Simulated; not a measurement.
Geometry relaxation, with input and output: W4S8F (part 1 of 3)

The run: geometry relaxation of W4S8F (slab, 13 atoms in the cell). Method and program: DFT PBE+D3(BJ), scalar-relativistic, plane waves, PAW, spin-polarised.

The structure derives from a Materials Project entry. It belongs to a series of runs on one base structure; here: F at a bridge S-S site, atoms relaxed.

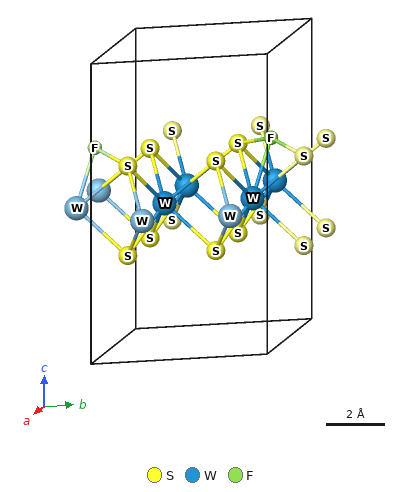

The input geometry (ball-and-stick view of the cell of the calculation, with the vacuum cut short, seen slightly off an axis; neighbours outside the cell are drawn fainter). An atom can appear more than once, as a periodic image. Near neighbours in the periodic cell (some may lie outside the picture): S has 3 W at 2.41 Å; W has 6 S at 2.41 Å; W has 1 F at 2.19 Å and 6 S at 2.41 Å; S has 1 F at 1.63 Å and 3 W at 2.41 Å; F has 2 S at 1.63 Å and 1 W at 2.19 Å.

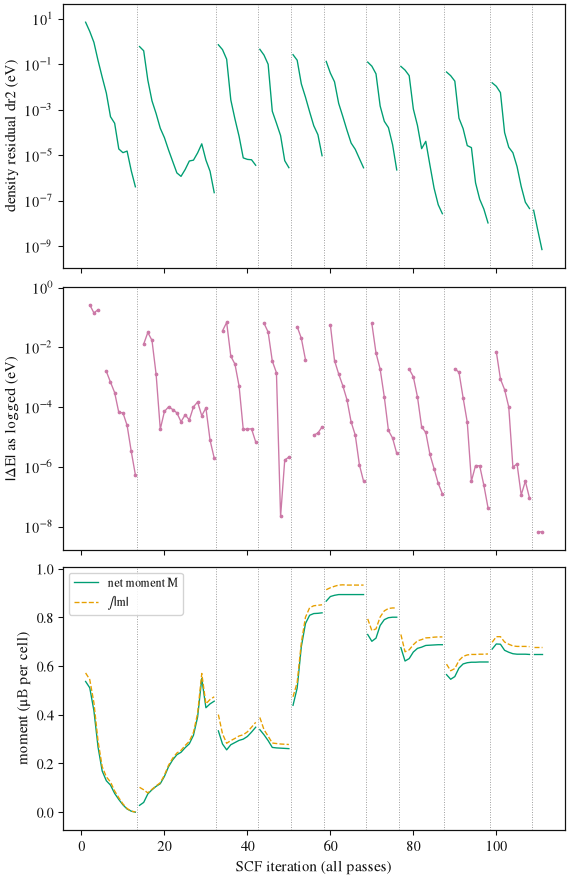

Convergence of the self-consistent field: density residual dr2, size of the energy change and magnetic moment against the SCF iteration. The dotted lines part the SCF passes of the relaxation: geometry steps, rejected trials and re-solves on a re-selected basis. The 11 passes take 3 to 19 iterations each, 111 in all. The net moment goes from 0.5 to 0.6 μB per cell, with excursions between 0.0 and 0.9 on the way.

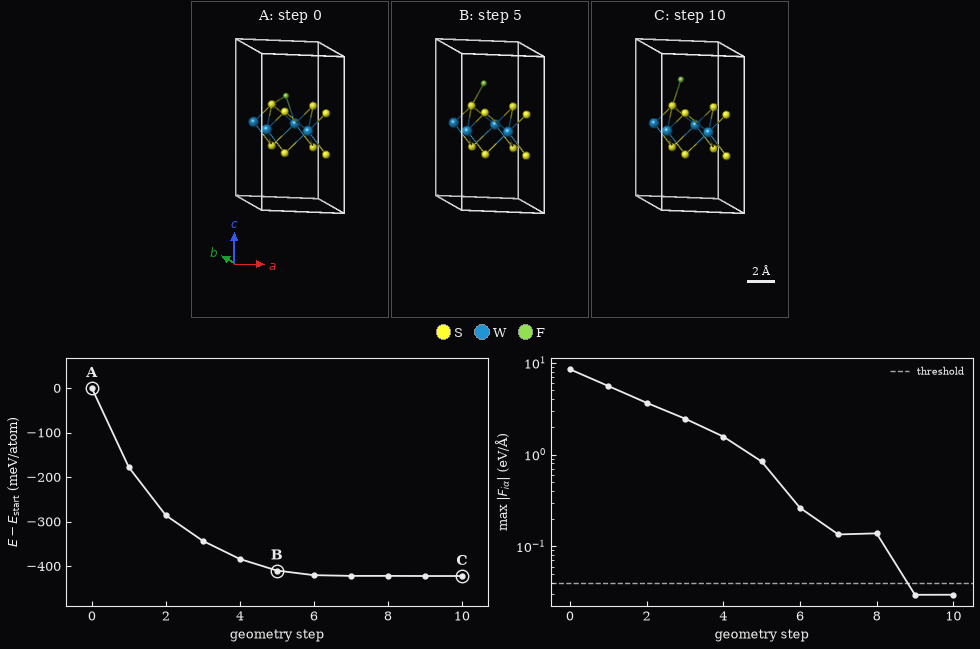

Frames of the relaxation (ball-and-stick view of the cell of the calculation, with the vacuum cut short, seen slightly off an axis) above the curves, on which the letters mark them (the first geometry is step 0 here and step 1 in the log).

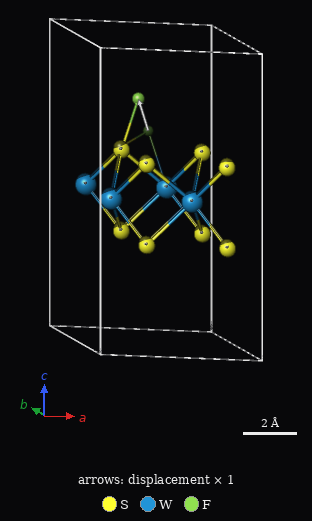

Start (faint) and end (solid) with the displacements as white arrows, at true length (ball-and-stick view of the cell of the calculation, with the vacuum cut short, seen slightly off an axis). The energy falls by 422 meV per atom in 10 geometry steps. The largest force component goes from 8.5 to 0.03 eV/Å. The largest move is that of F13, 1.29 Å. By element the largest moves are F 1.29 Å, S 0.12 Å, W 0.11 Å. The lattice vectors keep their values. Among the contacts that change: W8–F13 2.195 → 3.591 Å, S10–F13 1.635 → 2.376 Å, W6–S10 2.411 → 2.394 Å, W5–S10 2.411 → 2.426 Å. Bonds break: S10–F13 (1.63 → 2.38 Å), S11–F13 (1.63 → 2.38 Å), W8–F13 (2.19 → 3.59 Å). Among the angles that change: S10–F13–S11 150.2° → 81.8°, W8–S10–F13 62.3° → 97.7°, W5–S10–F13 143.3° → 170.3°. (Atoms are counted from 1 in the order of the input.)

The input and output of the run follow.

**Input file**
```yaml
crystal:
  lattice:
    - [6.3185046585, 5.7e-09, 0.0]
    - [-3.1592523342, 5.4719855453, 0.0]
    - [0.0, 0.0, 20.572112507]
  atoms:
    - { symbol: S, position: [0.3333333333, 0.1666666667, 0.4131807075] }
    - { symbol: S, position: [0.3333333333, 0.6666666667, 0.4131807075] }
    - { symbol: S, position: [0.8333333333, 0.1666666667, 0.4131807075] }
    - { symbol: S, position: [0.8333333333, 0.6666666667, 0.4131807075] }
    - { symbol: W, position: [0.1666666667, 0.3333333333, 0.4897910887] }
    - { symbol: W, position: [0.1666666667, 0.8333333333, 0.4897910887] }
    - { symbol: W, position: [0.6666666667, 0.3333333333, 0.4897910887] }
    - { symbol: W, position: [0.6666666667, 0.8333333333, 0.4897910887] }
    - { symbol: S, position: [0.3333333333, 0.1666666667, 0.5664033046] }
    - { symbol: S, position: [0.3333333333, 0.6666666667, 0.5664033046] }
    - { symbol: S, position: [0.8333333333, 0.1666666667, 0.5664033046] }
    - { symbol: S, position: [0.8333333333, 0.6666666667, 0.5664033046] }
    - { symbol: F, position: [0.5833333333, 0.9166666667, 0.5868192925], spin: 1.0 }
basis:
  ecutwfc: 600.0
  fft_grid_basis: typed
kpoints:
  mp_grid: { grid: [6, 6, 1] }
hamiltonian:
  xc: pbe
  dispersion: d3bj
  pseudopotentials: { kind: paw }
scf:
  occupations: { method: gaussian, width: 0.05 }
output:
  forces: true
  eigenvalues: true
  populations: true
efield:
  axis: 3
  dipole_correction: true
  ramp_width: 0.04
magnetization:
  spin_polarized: true
relax:
  adjacent_minimum: "off"
  f_tol: 0.04
  max_steps: 40
```

Command:
```bash
dft run input.yaml --threads 4 --pin off --max-ram 8847MiB --backend cpu --events-out ev --progress --plain --runs-dir out
```

**Log**
```
Engine: dft, aarch64-unknown-linux-gnu
Pseudopotentials: kind: paw
Pseudopotential: S, paw, valence charge 6, recommended cutoff 420 eV (normal), S.paw
Pseudopotential: W, paw, valence charge 14, recommended cutoff 420 eV (normal), W.paw
Pseudopotential: F, paw, valence charge 7, recommended cutoff 420 eV (normal), F.paw
Functional definition: PBE
  parameter kappa = 0.804
  parameter beta = 0.06672455060314922
  exchange = pbe_x(kappa = kappa, mu = beta*pi^2/3)
  correlation = pbe_c(beta = beta)
Crystal: 13 atoms, lattice volume = 711.276 Å³
Basis set: ecut = 600 eV, 23747 PW (Γ), exchange–correlation on 108×108×360 points (8 copies of the dense FFT grid, shifted against one another)
Bands: 69, of which v1, the nominal top of the filled ones, is band 56 counted from 1 (55 counted from 0)
Symmetry: 2 space group operations
k-points: 13 of 36 (time reversal used)
Non-local potential: S, projectors of the file, l = 0: 2, l = 1: 2, l = 2: 2
Non-local potential: W, projectors of the file, l = 0: 3, l = 1: 2, l = 2: 2, l = 3: 1
Non-local potential: F, projectors of the file, l = 0: 2, l = 1: 2, l = 2: 1
PAW form: soft (Blöchl's): semilocal exchange-correlation on the pseudo side does not see the compensation charge
PAW one-centre angular grid: S, 110 points (default); XC on 64 Gauss nodes
PAW one-centre angular grid: W, 590 points (default); XC on 64 Gauss nodes
PAW one-centre angular grid: F, 110 points (default); XC on 64 Gauss nodes
Initial density: superposition of atomic densities (neutral atoms: chi_scale 0, normalization atom)
Starting moments: Σ|m| = 1 μB on 1 of 13 sites
Initial wavefunctions: pseudopotential atomic-orbital guess
Functional: x = pbe(κ = 0.804, μ = 0.2195149727645171), c = pbe(β = 0.06672455060314922)
SCF iter   1: F=—  HF=-49569.897849 eV  |F-HF|=—  |Δ(HF+E_count)|=         —  Δρ=1.82e-2 (↑1.67e-2 ↓1.82e-2)  dr2=7.14e0  dr2_m=7.20e-1  M=0.537 μB ∫|m|=0.572 μB  β_m=0.65  ethr=3.10e-3  p=0.000 e·Å  D=1.96e-8 V/Å  ΔV_dip=-0.00 eV  dr2_dipole=1.79e-1  V_vac-E_F(+/−)=5.95/5.95 eV  ⟨swp⟩=12.1  Hψ=9324  notcnv=0
Mixer restart at iter 1: flushing history
efield: sawtooth ramp at fractional position 0.9800 (placed from the atoms, in the widest stretch of the axis that holds none; the zero of the levels goes with the place), width 0.0400; the density the first Hamiltonian is built on has a dipole p = 0.000 e·Å; the dipole correction subtracts the counter field D = 1.96e-8 V/Å, which shifts the + side's vacuum level by -0.00 eV against the − side's; the planar-averaged density in the ramp window peaks in size at 6.5e-8 e/Å³
preconditioner: auto → LDOS  [metal: Δε(μ)=0.003 eV  Ē_g=8.867 eV  σ=0.050 eV  W_gap=0.03  n_scr=84 (ndim 8)  ℏωp=12.2 eV  f_vac=0.662  D(μ)=8.00/eV (n_scr^D=38)]
spin=Collinear: LDOS preconditioning applied to the charge; magnetization (m = ρ↑ − ρ↓) channel mixes plain (no charge-response kernel on spin).
SCF iter   2: F=—  HF=-49569.634309 eV  |F-HF|=—  |Δ(HF+E_count)|=   2.64e-1  Δρ=1.08e-2 (↑1.08e-2 ↓9.13e-3)  dr2=2.81e0  dr2_m=1.47e-1  M=0.511 μB ∫|m|=0.545 μB  β_m=0.44  ethr=3.10e-3  p=-0.040 e·Å  D=-1.02e-2 V/Å  ΔV_dip=0.21 eV  dr2_dipole=1.60e-1  V_vac-E_F(+/−)=5.67/5.46 eV  ⟨swp⟩=2.0  Hψ=3228  notcnv=0  defer=177
density mixer auto → msr1: a metal under ldos (density of states about μ 0.48 of a free-electron gas's, 84 screened modes)
SCF iter   3: F=—  HF=-49569.776003 eV  |F-HF|=—  |Δ(HF+E_count)|=   1.42e-1  Δρ=6.07e-3 (↑6.07e-3 ↓5.60e-3)  dr2=9.32e-1  dr2_m=2.52e-3  M=0.417 μB ∫|m|=0.450 μB  β_m=0.65  ethr=2.53e-3  p=-0.018 e·Å  D=-4.60e-3 V/Å  ΔV_dip=0.09 eV  dr2_dipole=4.64e-2  V_vac-E_F(+/−)=5.29/5.19 eV  ⟨swp⟩=2.0  Hψ=2985  notcnv=0  defer=177
SCF iter   4: F=—  HF=-49569.595077 eV  |F-HF|=—  |Δ(HF+E_count)|=   1.81e-1  Δρ=2.77e-3 (↑2.77e-3 ↓2.03e-3)  dr2=1.48e-1  dr2_m=2.80e-3  M=0.267 μB ∫|m|=0.292 μB  β_m=0.76  ethr=8.39e-4  p=0.023 e·Å  D=5.77e-3 V/Å  ΔV_dip=-0.12 eV  dr2_dipole=1.34e-2  V_vac-E_F(+/−)=5.06/5.18 eV  ⟨swp⟩=2.2  Hψ=2875  notcnv=0  defer=177
SCF iter   5: F=—  HF=-49569.635348 eV  |F-HF|=—  |Δ(HF+E_count)|=         —  Δρ=1.00e-3 (↑6.40e-4 ↓1.00e-3)  dr2=2.74e-2  dr2_m=9.25e-4  M=0.169 μB ∫|m|=0.187 μB  β_m=0.76  ethr=1.34e-4  p=0.083 e·Å  D=2.12e-2 V/Å  ΔV_dip=-0.44 eV  dr2_dipole=1.92e-3  V_vac-E_F(+/−)=4.90/5.34 eV  ⟨swp⟩=2.8  Hψ=3310  notcnv=0  defer=172
SCF iter   6: F=—  HF=-49569.636909 eV  |F-HF|=—  |Δ(HF+E_count)|=   1.56e-3  Δρ=4.20e-4 (↑3.37e-4 ↓4.20e-4)  dr2=5.47e-3  dr2_m=4.00e-4  M=0.129 μB ∫|m|=0.145 μB  β_m=0.68  ethr=2.47e-5  p=0.073 e·Å  D=1.87e-2 V/Å  ΔV_dip=-0.38 eV  dr2_dipole=3.70e-4  V_vac-E_F(+/−)=4.85/5.24 eV  ⟨swp⟩=2.0  Hψ=2925  notcnv=0  defer=172
SCF iter   7: F=—  HF=-49569.636225 eV  |F-HF|=—  |Δ(HF+E_count)|=   6.84e-4  Δρ=2.64e-4 (↑1.44e-4 ↓2.64e-4)  dr2=5.02e-4  dr2_m=2.28e-4  M=0.111 μB ∫|m|=0.124 μB  β_m=0.84  ethr=4.93e-6  p=0.081 e·Å  D=2.06e-2 V/Å  ΔV_dip=-0.42 eV  dr2_dipole=3.19e-8  V_vac-E_F(+/−)=4.84/5.26 eV  ⟨swp⟩=2.2  Hψ=2738  notcnv=0  defer=172
SCF iter   8: F=—  HF=-49569.636531 eV  |F-HF|=—  |Δ(HF+E_count)|=   3.06e-4  Δρ=1.46e-4 (↑1.14e-4 ↓1.46e-4)  dr2=2.59e-4  dr2_m=8.51e-5  M=0.077 μB ∫|m|=0.087 μB  β_m=0.78  ethr=4.52e-7  p=0.085 e·Å  D=2.15e-2 V/Å  ΔV_dip=-0.44 eV  dr2_dipole=1.33e-6  V_vac-E_F(+/−)=4.82/5.26 eV  ⟨swp⟩=3.5  Hψ=3986  notcnv=0  defer=172
SCF iter   9: F=—  HF=-49569.636597 eV  |F-HF|=—  |Δ(HF+E_count)|=   6.62e-5  Δρ=8.03e-5 (↑8.03e-5 ↓6.54e-5)  dr2=1.92e-5  dr2_m=3.22e-5  M=0.052 μB ∫|m|=0.059 μB  β_m=0.87  ethr=2.33e-7  p=0.086 e·Å  D=2.18e-2 V/Å  ΔV_dip=-0.45 eV  dr2_dipole=4.34e-8  V_vac-E_F(+/−)=4.80/5.25 eV  ⟨swp⟩=2.0  Hψ=2856  notcnv=0  defer=172
SCF iter  10: F=—  HF=-49569.636662 eV  |F-HF|=—  |Δ(HF+E_count)|=   6.45e-5  Δρ=4.27e-5 (↑4.19e-5 ↓4.27e-5)  dr2=1.32e-5  dr2_m=9.85e-6  M=0.030 μB ∫|m|=0.034 μB  β_m=0.94  ethr=1.73e-8  p=0.086 e·Å  D=2.19e-2 V/Å  ΔV_dip=-0.45 eV  dr2_dipole=5.44e-8  V_vac-E_F(+/−)=4.80/5.25 eV  ⟨swp⟩=3.1  Hψ=4136  notcnv=0  defer=172
SCF iter  11: F=—  HF=-49569.636686 eV  |F-HF|=—  |Δ(HF+E_count)|=   2.45e-5  Δρ=2.27e-5 (↑2.27e-5 ↓2.20e-5)  dr2=1.55e-5  dr2_m=1.96e-6  M=0.013 μB ∫|m|=0.015 μB  β_m=0.84  ethr=1.19e-8  p=0.086 e·Å  D=2.19e-2 V/Å  ΔV_dip=-0.45 eV  dr2_dipole=3.98e-7  V_vac-E_F(+/−)=4.80/5.25 eV  ⟨swp⟩=3.5  Hψ=4090  notcnv=0  defer=172
SCF iter  12: F=—  HF=-49569.636690 eV  |F-HF|=—  |Δ(HF+E_count)|=   3.31e-6  Δρ=1.09e-5 (↑1.09e-5 ↓7.07e-6)  dr2=2.13e-6  dr2_m=2.63e-7  M=0.004 μB ∫|m|=0.004 μB  β_m=0.77  ethr=1.19e-8  p=0.086 e·Å  D=2.18e-2 V/Å  ΔV_dip=-0.45 eV  dr2_dipole=9.38e-8  V_vac-E_F(+/−)=4.80/5.25 eV  ⟨swp⟩=2.1  Hψ=2979  notcnv=0  defer=172
SCF iter  13: F=-49569.636690 eV  HF=-49569.636690 eV  |F-HF|=1.79e-7  |Δ(HF+E_count)|=   5.39e-7  Δρ=3.90e-6 (↑3.90e-6 ↓2.86e-6)  dr2=4.17e-7  dr2_m=2.16e-8  M=0.000 μB ∫|m|=0.001 μB  ethr=1.92e-9  p=0.086 e·Å  D=2.18e-2 V/Å  ΔV_dip=-0.45 eV  dr2_dipole=2.01e-8  V_vac-E_F(+/−)=4.81/5.25 eV  ⟨swp⟩=13.7  Hψ=9049  notcnv=0
WARN: the starting moments were not kept: the SCF closed with an absolute magnetisation of 8.3e-4 μB, where they sum to 1 μB in size (1 site). That is at most 0.1 of that sum. Measured as dr2_m measures the in/out step, that magnetisation stands 5.7e-8 eV from none, at or under the dr2_threshold of 4.0e-5 eV: it is no larger than a step whose dr2_m would equal this threshold. The system may hold no moment; this SCF shows only that its start led to no more than that. To try another start: raise the starting moments (crystal.atoms[].spin, magnetization.per_species, magnetization.initial_magnetization, or on a non-collinear deck that types none of these the spinor_matrix: blocks that start its atoms; where the total moment is fixed, keep their sum and leave initial_magnetization as it is; typed ones take the place of any that the run laid by itself, positive ones on a crystal's lanthanoids without a Hubbard term where scf.initial_density.shell_occupations: [] is typed) or, if the notice of its spin-set hold's release reads "site moments contracting" or "site moments show no strong build", lengthen the hold (scf.mixing.spin_hold: { on: { confirm: 4 } }). Each may lead to a state that holds a moment. A second SCF, from the converged charge density, with the starting moments and any scf.initial_density.shell_occupations laid on it anew, would have followed, and was not run: the deck does not ask for one (magnetization.retry_lost_moments is false, the default). To let it run, set magnetization.retry_lost_moments: true and run the deck again, where that key's refused combinations let it; where memory then withholds it, that run's warning says so.
SCF 1 converged in 13 iterations: F = -49569.636690 eV  dr2 = 4.17e-7
  greatest PAW one-centre occupation: 1.000 electrons in one spin orbital (limit 2), on the W atom at site 6 (counted from 0), in its partial waves of l = 0
relax step   1: F+E_penalty+E_count = -49569.63669012 eV  Δ(F+E_penalty+E_count) = +0.000e0 eV  max|allowed force component| = 8.509e0 eV/Å  Δτ_max = 0.0000 Å  (13 SCF iters, dr2 threshold 4.00e-5 eV, accepted)
Initial density: handed on by an earlier stage of this run
Starting moments: Σ|m| = 1 μB on 1 of 13 sites; this step starts from the density that it was given
Initial wavefunctions: those handed on with the density
iter 1 solved again at ethr=5.40e-4 eV; its pass at ethr=3.10e-3 eV (dr2=6.00e-1 eV) is discarded
```

Run time: the PBE+D3(BJ) relaxation behind this (13 atoms in its input) took 33 min (wall time) on 4 threads of Arm Neoverse N1, with a peak memory of 3.2 GiB. The host was shared, and the program was a development build.
